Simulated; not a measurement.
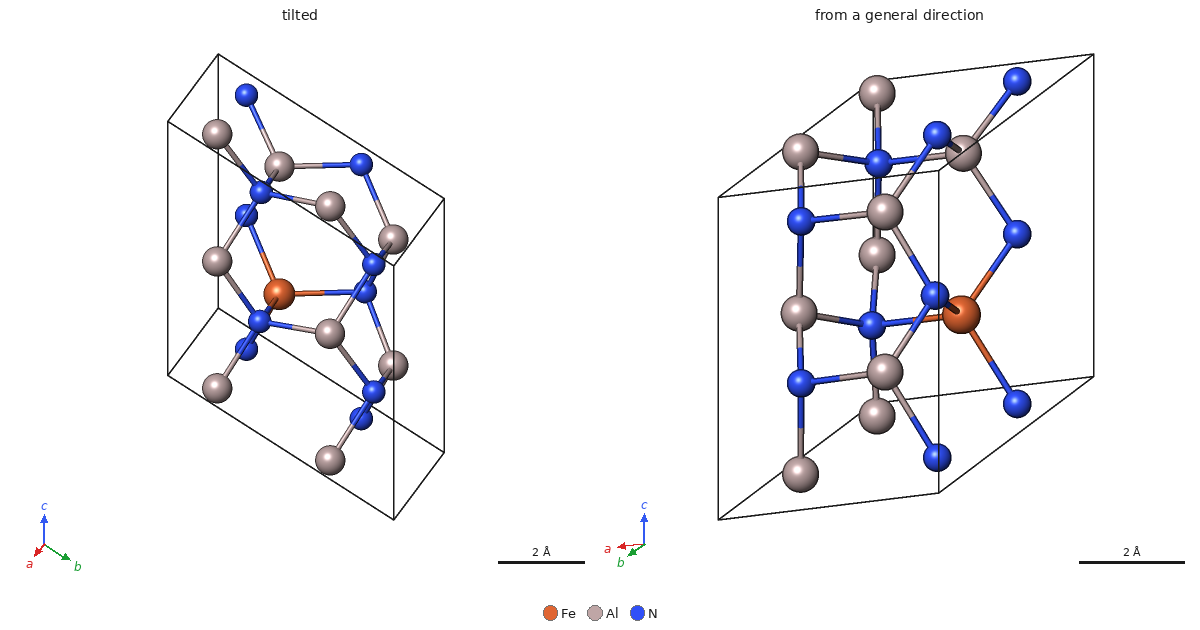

The figure gives a ball-and-stick picture of the atoms, viewed slightly off an axis and from a general direction. The edges of the supercell are marked. The host is AlN, in a cell of 16 sites, and the cell carries a charge of -1.

**What imperfection does the supercell contain?**

Iron on an aluminium site (a substitutional impurity). It is bonded to four N in a tetrahedral arrangement at about 2.0 Å.

Level of theory and settings: DFT PBE, scalar-relativistic, plane waves, PAW, wavefunction cutoff 420 eV, k-grid 2×2×2, Gaussian smearing of 0.01 eV, collinear spins.

**Does a spin moment come with the defect?**

Yes, a net moment of 4.0 μB per cell in this solution, though bands are partly filled on the k-mesh, so it needn't be a moment of the defect.

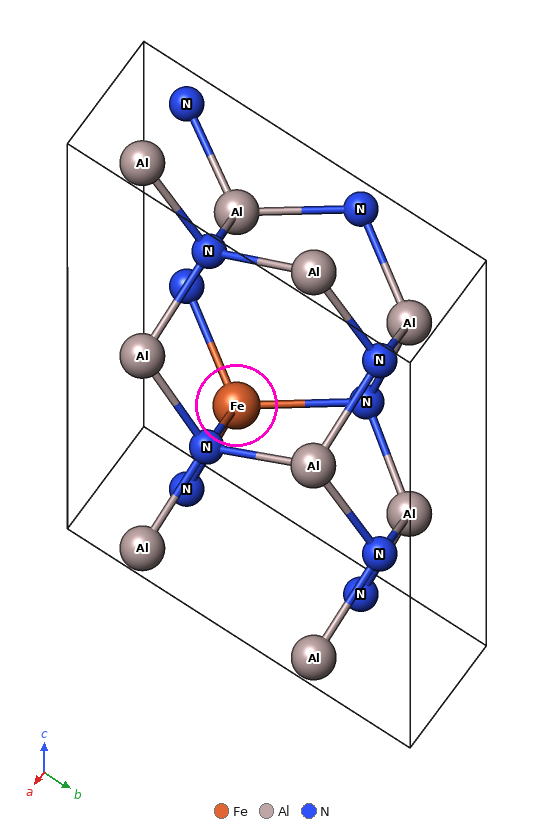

The same cell with a ring at the defect's site.

The atoms were relaxed in the host's cell with DFT PBE, scalar-relativistic, plane waves, PAW.

Timing: the PBE relaxation behind this (16 atoms in its input) took 25 s (wall time) on 4 threads of Intel Xeon at 2.7 GHz, with a peak memory of 0.7 GiB. The machine was shared, so the time is rough. The program was a development build.
